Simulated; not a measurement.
# Rh: how the functional changes the phonons

Rhodium (Rh) in the cubic space group Fm3̄m. Each set was computed at the lattice constants that its functional gives at zero pressure. Both runs share their settings: phonons by linear response on a 4 × 4 × 4 mesh of wavevectors (a plane-wave cutoff of 420 eV and 24 × 24 × 24 k-points).

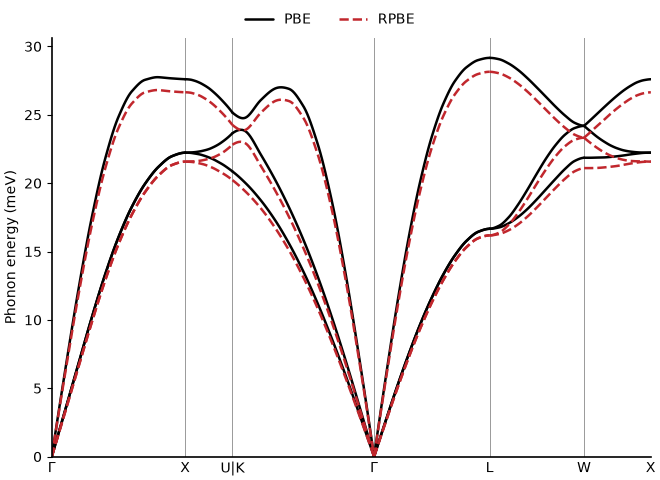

```
functional  lattice constants  highest frequency on the path
       PBE        a = 3.829 Å                       29.2 meV
      RPBE        a = 3.853 Å                       28.1 meV
```

PBE has the smaller cell and the higher top frequency, RPBE the larger cell and the lower: 1.9 % more volume goes with a top frequency 3.5 % lower. At X the lowest branch lies at 22.2 meV (PBE) and 21.6 meV (RPBE).

Run times and hardware (DFPT phonons, Rh, 1 atom, k-mesh 24×24×24, cutoff 420 eV, q-mesh 4×4×4), all on 4 threads of Arm Neoverse V2, shared host:

| level | wall time |
| --- | --- |
| PBE | 4.7 min |
| RPBE | 4.8 min |
